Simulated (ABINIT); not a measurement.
# Converging GW for GaS (P6_3/mmc) in ABINIT

What does each rung of G0W0 on GaS (P6_3/mmc) cost, and what does it buy?

Calculated with ABINIT 10.8.3; PBE and many-body steps on it, plane waves.

## Step 1: Starting point

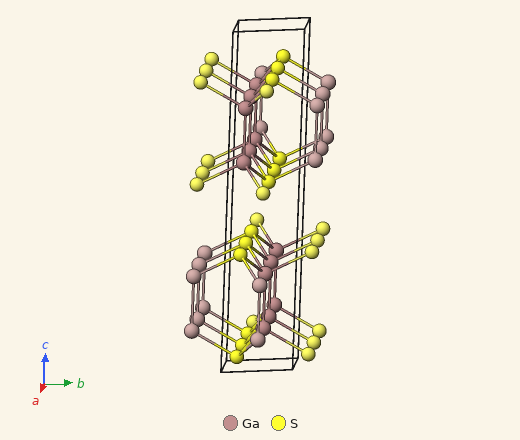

Start, viewed slightly off an axis; gallium pink, sulfur yellow. 3×1×1 cells are drawn. Some periodic images of atoms are drawn too.

Structure file:

```cif
data_structure
_symmetry_space_group_name_H-M 'P6_3/mmc'
_symmetry_Int_Tables_number 194
_cell_length_a 3.5850
_cell_length_b 3.5850
_cell_length_c 15.5000
_cell_angle_alpha 90.000
_cell_angle_beta 90.000
_cell_angle_gamma 120.000
_cell_volume 172.52
loop_
_atom_site_label
_atom_site_type_symbol
_atom_site_symmetry_multiplicity
_atom_site_Wyckoff_symbol
_atom_site_fract_x
_atom_site_fract_y
_atom_site_fract_z
_atom_site_occupancy
Ga1 Ga 4 f 0.33333 0.66667 0.17000 1
S1 S 4 f 0.33333 0.66667 0.60000 1
```

The cell and positions come from the Crystallography Open Database and are kept as given unless a step says otherwise.

## Step 2: Empty states on the mesh, 3×3×1 mesh, 498 bands

This step: ABINIT 10.8.3; DFT, PBE, plane waves, norm-conserving pseudopotentials.

The sums over transitions need many empty states on a uniform mesh; this step solves for them.

run.abi reads:

```
acell 3*1.0 Angstrom
rprim 
  3.585000000019 -0.000000000004 0.000000000000
  -1.792500000006 3.104701072586 0.000000000000
  0.000000000000 0.000000000000 15.500000000000
ntypat 2
znucl 31 16
natom 8
typat 1 1 1 1 2 2 2 2
xred 
  0.333333333333 0.666666666667 0.170000000000
  0.666666666667 0.333333333333 0.670000000000
  0.333333333333 0.666666666667 0.330000000000
  0.666666666667 0.333333333333 0.830000000000
  0.333333333333 0.666666666667 0.600000000000
  0.666666666667 0.333333333333 0.100000000000
  0.333333333333 0.666666666667 0.900000000000
  0.666666666667 0.333333333333 0.400000000000
pp_dirpath "pseudos"
pseudos "Ga.upf, S.upf"
ecut 45
ngkpt 3 3 1
nshiftk 1
shiftk 0 0 0
kptopt 1
chksymbreak 0
iscf -2
irdden 1
istwfk *1
nband 498
nbdbuf 44
tolwfr 1e-09
nstep 60
prtvol 0
indata_prefix "in"
outdata_prefix "out"
tmpdata_prefix "tmp"
```

Started as:

```console
$ OMP_NUM_THREADS=2 mpirun -n 3 abinit run.abi > log
```

Numbers of over 12 decimals in the logs are rounded to 6 here.

The log of the run:

```text
.Version 10.8.3 of ABINIT. v10.8.2 released Aug 2026.

 Symmetries : space group P6_3/m m c (#194); Bravais hP (primitive hexag.)
[... echo of the input left out ...]
== DATASET  1 ==================================================================
-   mpi_nproc: 3, omp_nthreads: 2 (-1 if OMP is not activated)

--- !DatasetInfo
iteration_state: {dtset: 1, }
dimensions: {natom: 8, nkpt: 3, mband: 498, nsppol: 1, nspinor: 1, nspden: 1, mpw: 16842, }
cutoff_energies: {ecut:  45.0, pawecutdg:  -1.0, }
[...]
3.82167    3.82167    3.83188    3.84003    3.84913    3.85009    3.87095    3.87100
   3.87476    3.87836    3.87840    3.87874    3.87883    3.88582    3.89686    3.90562
   3.90774    3.94141
 prteigrs : prtvol=0 or 1, do not print more k-points.

== END DATASET(S) ==============================================================
================================================================================

 -outvars: echo values of variables after computation  --------
            nband         498
             nkpt           3
          spgroup         194
 [... the other variables as echoed above ...]

 Calculation completed.
```

It took 6.1 min on 3 MPI ranks of Arm Neoverse V2, shared host; peak memory 0.95 GiB; 30 min of CPU time.

This step gave:

- gap: 1.643 eV
- k of the valence top: 0, 0, 0
- k of the conduction bottom: 0, 0, 0
- least direct gap: 1.643 eV
- k points computed: 3
- lowest point of the top converged band, above the valence top: 91.8931 eV

On this mesh the gap is 1.643 eV.

The density comes from a self-consistent run that is not shown.

## Step 3: Screening, 3×3×1 mesh, 133 bands, screening to 50.9 eV

The RPA dielectric matrix is built and inverted for each q.

This step: RPA screening on PBE, plane waves, norm-conserving pseudopotentials.

Changes to run.abi since step 2:

```diff
@@ -26,10 +26,11 @@
 chksymbreak 0
-iscf -2
-irdden 1
 istwfk *1
-nband 498
-nbdbuf 44
-tolwfr 1e-09
-nstep 60
-prtvol 0
+occopt 1
+irdwfk 1
+optdriver 3
+nband 133
+ecuteps 1.87
+inclvkb 2
+awtr 1
+symchi 1
 indata_prefix "in"
```

Started as:

```console
$ OMP_NUM_THREADS=1 mpirun -n 8 abinit run.abi > log
```

The log of the run:

```text
.Version 10.8.3 of ABINIT. v10.8.2 released Aug 2026.

 Symmetries : space group P6_3/m m c (#194); Bravais hP (primitive hexag.)
[... echo of the input left out ...]
== DATASET  1 ==================================================================
-   mpi_nproc: 8, omp_nthreads: 1 (-1 if OMP is not activated)

--- !DatasetInfo
iteration_state: {dtset: 1, }
dimensions: {natom: 8, nkpt: 3, mband: 133, nsppol: 1, nspinor: 1, nspden: 1, mpw: 16842, }
cutoff_energies: {ecut:  45.0, pawecutdg:  -1.0, }
electrons: {nelect:   1.08000000E+02, charge:   0.00000000E+00, occopt:   1.00000000E+00, tsmear:   1.00000000E-02, }

 SCREENING: Calculation of the susceptibility and dielectric matrices

 Based on a program developped by R.W. Godby, V. Olevano, G. Onida, and L. Reining.
 Incorporated in ABINIT by V. Olevano, G.-M. Rignanese, and M. Torrent.
.Using double precision arithmetic ; gwpc =  8

[... cell and pseudopotentials left out ...]
--------------------------------------------------------------------------------

 ==== K-mesh for the wavefunctions ====
 Number of points in the irreducible wedge :     3
[... list of points left out ...]
 Together with 24 symmetry operations and time-reversal symmetry
 yields     9 points in the full Brillouin Zone.

 ==== Q-mesh for the screening function ====
 Number of points in the irreducible wedge :     3
[... list of points left out ...]
 Together with 24 symmetry operations and time-reversal symmetry
 yields     9 points in the full Brillouin Zone.

 setmesh: FFT mesh size selected  =    24x   24x  108
          total number of points  =        62208

 vcoul_init : cutoff-mode = AUXILIARY_FUNCTION
 q-points for optical limit:   1
     1)      0.000010    0.000020    0.000030

- screening: taking advantage of time-reversal symmetry
- Maximum band index for partially occupied states nbvw = 54
- Remaining bands to be divided among processors   nbcw = 79
- Number of bands treated by each node ~9

 Number of electrons calculated from density =  108.0000; Expected =  108.0000
 average of density, n =  0.092766
 r_s =    1.3704
 omega_plasma =   29.3798 [eV]

 calculating chi0 at frequencies [eV] :
  1    0.000000E+00    0.000000E+00
  2    0.000000E+00    2.937980E+01

--------------------------------------------------------------------------------
  q-point number  1        q = ( 0.000000, 0.000000, 0.000000) [r.l.u.]
--------------------------------------------------------------------------------
[... chi0 elements left out ...]
 For q-point:  0.000010 0.000020 0.000030
  dielectric constant =   9.8702
  dielectric constant without local fields =  11.0276

  Average fulfillment of the sum rule on Im[epsilon] for q-point    1 :     30.83  [%]
[... wings left out ...]
  q-point number  2        q = ( 0.333333, 0.000000, 0.000000) [r.l.u.]
--------------------------------------------------------------------------------
[... chi0 elements left out ...]
  Average fulfillment of the sum rule on Im[epsilon] for q-point    2 :     28.75  [%]

 [... 1 further q-points ...]
```

It took 41 s on 8 MPI ranks; peak memory 3.8 GiB.

Numbers from this step:

```
ε∞ with local fields, on this mesh, along the program's q direction : 9.870
the same without local fields                                       : 11.03
plasma frequency                                                    : 29.38 eV
plane waves in the screening matrix                                 : 139
```

Local fields lower ε∞ by 10 %. On a Γ-centred mesh this coarse the value itself is usually too large, while a short band sum pulls it down.

## Step 4: 133 bands, 50.9 eV

The self-energy is evaluated for the states that the input lists, and the levels follow from it, in one-shot runs by the linearised quasiparticle equation.

This step: G0W0 on PBE, plane waves, norm-conserving pseudopotentials.

Changes to run.abi since step 3:

```diff
@@ -29,8 +29,15 @@
 irdwfk 1
-optdriver 3
+optdriver 4
 nband 133
+gwcalctyp 0
+ecutsigx 45
+symsigma 1
+nkptgw 1
+kptgw 
+  0.0000000000 0.0000000000 0.0000000000
+bdgw 
+  52 56
 ecuteps 1.87
-inclvkb 2
-awtr 1
-symchi 1
+irdscr 1
+ppmodel 1
 indata_prefix "in"
```

The log of the run:

```text
.Version 10.8.3 of ABINIT. v10.8.2 released Aug 2026.

 Symmetries : space group P6_3/m m c (#194); Bravais hP (primitive hexag.)
[... echo of the input left out ...]
== DATASET  1 ==================================================================
-   mpi_nproc: 8, omp_nthreads: 1 (-1 if OMP is not activated)

--- !DatasetInfo
iteration_state: {dtset: 1, }
dimensions: {natom: 8, nkpt: 3, mband: 133, nsppol: 1, nspinor: 1, nspden: 1, mpw: 16842, }
cutoff_energies: {ecut:  45.0, pawecutdg:  -1.0, }
electrons: {nelect:   1.08000000E+02, charge:   0.00000000E+00, occopt:   1.00000000E+00, tsmear:   1.00000000E-02, }

 SIGMA: Calculation of the GW corrections

 Based on a program developped by R.W. Godby, V. Olevano, G. Onida, and L. Reining.
 Incorporated in ABINIT by V. Olevano, G.-M. Rignanese, and M. Torrent.
.Using double precision arithmetic ; gwpc =  8

[... cell and pseudopotentials left out ...]
--------------------------------------------------------------------------------

 ==== K-mesh for the wavefunctions ====
 Number of points in the irreducible wedge :     3
[... list of points left out ...]
 Together with 24 symmetry operations and time-reversal symmetry
 yields     9 points in the full Brillouin Zone.

 ==== Q-mesh for screening function ====
 Number of points in the irreducible wedge :     3
[... list of points left out ...]
 Together with 24 symmetry operations and time-reversal symmetry
 yields     9 points in the full Brillouin Zone.

 vcoul_init : cutoff-mode = AUXILIARY_FUNCTION
 q-points for optical limit:   1
     1)      0.000010    0.000020    0.000030
 setmesh: FFT mesh size selected  =    36x   36x  180
          total number of points  =       233280

 Number of electrons calculated from density =  108.0000; Expected =  108.0000
 average of density, n =  0.092766
 r_s =    1.3704
 omega_plasma =   29.3798 [eV]

 === KS Band Gaps ===
  >>>> For spin  1
   Minimum direct gap =   1.6429 [eV], located at k-point      :   0.0000  0.0000  0.0000
   Fundamental gap    =   1.6429 [eV], Top of valence bands at :   0.0000  0.0000  0.0000
                                       Bottom of conduction at :   0.0000  0.0000  0.0000
 SIGMA fundamental parameters:
 PLASMON POLE MODEL  1
 number of plane-waves for SigmaX                16751
 number of plane-waves for SigmaC and W            139
 number of plane-waves for wavefunctions         16751
 number of bands                                   133
 number of independent spin polarizations            1
 number of spinorial components                      1
 number of k-points in IBZ                           3
 number of q-points in IBZ                           3
 number of symmetry operations                      24
 number of k-points in BZ                            9
 number of q-points in BZ                            9
 number of frequencies for dSigma/dE                 9
 frequency step for dSigma/dE [eV]                0.25
 number of omega for Sigma on real axis              0
 max omega for Sigma on real axis  [eV]           0.00
 zcut for avoiding poles [eV]                     0.10

 EPSILON^-1 parameters (SCR file):
 dimension of the eps^-1 matrix on file            139
 dimension of the eps^-1 matrix used               139
 number of plane-waves for wavefunctions         16751
 number of bands                                   133
 number of q-points in IBZ                           3
 number of frequencies                               2
 number of real frequencies                          1
 number of imag frequencies                          1

 matrix elements of self-energy operator (all in [eV])

 Perturbative Calculation

--- !SelfEnergy_ee
iteration_state: {dtset: 1, }
kpoint     : [   0.000,    0.000,    0.000, ]
spin       : 1
KS_gap     :    1.643
QP_gap     :    2.709
Delta_QP_KS:    1.066
data: !SigmaeeData |
     Band     E0 <VxcDFT>   SigX SigC(E0)      Z dSigC/dE  Sig(E)    E-E0       E
       52   3.104 -14.314 -17.624   3.010   0.783  -0.278 -14.549  -0.235   2.869
       53   3.104 -14.314 -17.624   3.010   0.783  -0.278 -14.549  -0.235   2.869
       54   4.529 -13.445 -15.735   2.120   0.791  -0.264 -13.579  -0.134   4.395
       55   6.172 -12.608  -8.033  -3.416   0.805  -0.243 -11.676   0.932   7.104
       56   6.873 -12.992  -8.246  -3.463   0.799  -0.251 -11.967   1.025   7.898

== END DATASET(S) ==============================================================
================================================================================

 -outvars: echo values of variables after computation  --------
           etotal      0.0000000000E+00
            nband         133
             nkpt           3
          spgroup         194
 [... the other variables as echoed above ...]

 Calculation completed.
```

It took 6.5 s on 8 MPI ranks; peak memory 2.2 GiB; 51 s of CPU time.

This step gave:

```yaml
g0w0_gap_on_the_points_computed: 2.709 eV
starting_gap_on_the_mesh: 1.643 eV
k_of_the_valence_top: 0, 0, 0
k_of_the_conduction_bottom: 0, 0, 0
z_at_the_valence_top: 0.791
z_at_the_conduction_bottom: 0.805
least_direct_g0w0_gap_on_the_computed_points: 2.709 eV
```

The gap on the mesh goes from 1.64 eV to 2.71 eV, a correction of +1.07 eV.

## Step 5: Screening, 3×3×1 mesh, 175 bands, screening to 67.5 eV

This step: RPA screening on PBE, plane waves, norm-conserving pseudopotentials.

Changes to run.abi since step 4:

```diff
@@ -29,15 +29,8 @@
 irdwfk 1
-optdriver 4
-nband 133
-gwcalctyp 0
-ecutsigx 45
-symsigma 1
-nkptgw 1
-kptgw 
-  0.0000000000 0.0000000000 0.0000000000
-bdgw 
-  52 56
-ecuteps 1.87
-irdscr 1
-ppmodel 1
+optdriver 3
+nband 175
+ecuteps 2.48
+inclvkb 2
+awtr 1
+symchi 1
 indata_prefix "in"
```

The log of the run:

```text
.Version 10.8.3 of ABINIT. v10.8.2 released Aug 2026.

 Symmetries : space group P6_3/m m c (#194); Bravais hP (primitive hexag.)
[... echo of the input left out ...]
== DATASET  1 ==================================================================
-   mpi_nproc: 8, omp_nthreads: 1 (-1 if OMP is not activated)

--- !DatasetInfo
iteration_state: {dtset: 1, }
dimensions: {natom: 8, nkpt: 3, mband: 175, nsppol: 1, nspinor: 1, nspden: 1, mpw: 16842, }
cutoff_energies: {ecut:  45.0, pawecutdg:  -1.0, }
electrons: {nelect:   1.08000000E+02, charge:   0.00000000E+00, occopt:   1.00000000E+00, tsmear:   1.00000000E-02, }

 SCREENING: Calculation of the susceptibility and dielectric matrices

 Based on a program developped by R.W. Godby, V. Olevano, G. Onida, and L. Reining.
 Incorporated in ABINIT by V. Olevano, G.-M. Rignanese, and M. Torrent.
.Using double precision arithmetic ; gwpc =  8

[... cell and pseudopotentials left out ...]
--------------------------------------------------------------------------------

 ==== K-mesh for the wavefunctions ====
 Number of points in the irreducible wedge :     3
[... list of points left out ...]
 Together with 24 symmetry operations and time-reversal symmetry
 yields     9 points in the full Brillouin Zone.

 ==== Q-mesh for the screening function ====
 Number of points in the irreducible wedge :     3
[... list of points left out ...]
 Together with 24 symmetry operations and time-reversal symmetry
 yields     9 points in the full Brillouin Zone.

 setmesh: FFT mesh size selected  =    24x   24x  120
          total number of points  =        69120

 vcoul_init : cutoff-mode = AUXILIARY_FUNCTION
 q-points for optical limit:   1
     1)      0.000010    0.000020    0.000030

- screening: taking advantage of time-reversal symmetry
- Maximum band index for partially occupied states nbvw = 54
- Remaining bands to be divided among processors   nbcw = 121
- Number of bands treated by each node ~15

 Number of electrons calculated from density =  108.0000; Expected =  108.0000
 average of density, n =  0.092766
 r_s =    1.3704
 omega_plasma =   29.3798 [eV]

 calculating chi0 at frequencies [eV] :
  1    0.000000E+00    0.000000E+00
  2    0.000000E+00    2.937980E+01

--------------------------------------------------------------------------------
  q-point number  1        q = ( 0.000000, 0.000000, 0.000000) [r.l.u.]
--------------------------------------------------------------------------------
[... chi0 elements left out ...]
 For q-point:  0.000010 0.000020 0.000030
  dielectric constant =   9.7153
  dielectric constant without local fields =  11.0388

  Average fulfillment of the sum rule on Im[epsilon] for q-point    1 :     34.41  [%]
[... wings left out ...]
  q-point number  2        q = ( 0.333333, 0.000000, 0.000000) [r.l.u.]
--------------------------------------------------------------------------------
[... chi0 elements left out ...]
  Average fulfillment of the sum rule on Im[epsilon] for q-point    2 :     32.58  [%]

 [... 1 further q-points ...]
```

It took 62 s on 8 MPI ranks; peak memory 4.1 GiB; 8.2 min of CPU time.

Numbers from this step:

* ε∞ with local fields, on this mesh, along the program's q direction: 9.715
* the same without local fields: 11.04
* plasma frequency: 29.38 eV
* plane waves in the screening matrix: 231

(Part 1 of 2 ends here.)

[Paths, hosts, dates, memory and timing lines, banners, echoed tables and standing remarks are left out of the program output.]

[Logs are printed without paths, hosts, clocks, repeated set-up lines and the standing remarks that a program may print on its own settings, such as how far it seeks lower states.]

[Runs of the session that timed out or met a known fault of the program may be left out.]

[Hosts, paths, dates, database ids (printed as entryN), source tags and the programs' standing remarks are cut or masked in the printed files.]

[G0W0 gaps are taken among the corrected bands and points alone; a level outside them can change the order at an edge.]

[Where the unnamed code stands beside ABINIT at settings called matched, ABINIT's density can come from a denser mesh and the files from another edition; pairs whose starting gaps differed by over 0.03 eV were left out, so agreement reads better than it is.]
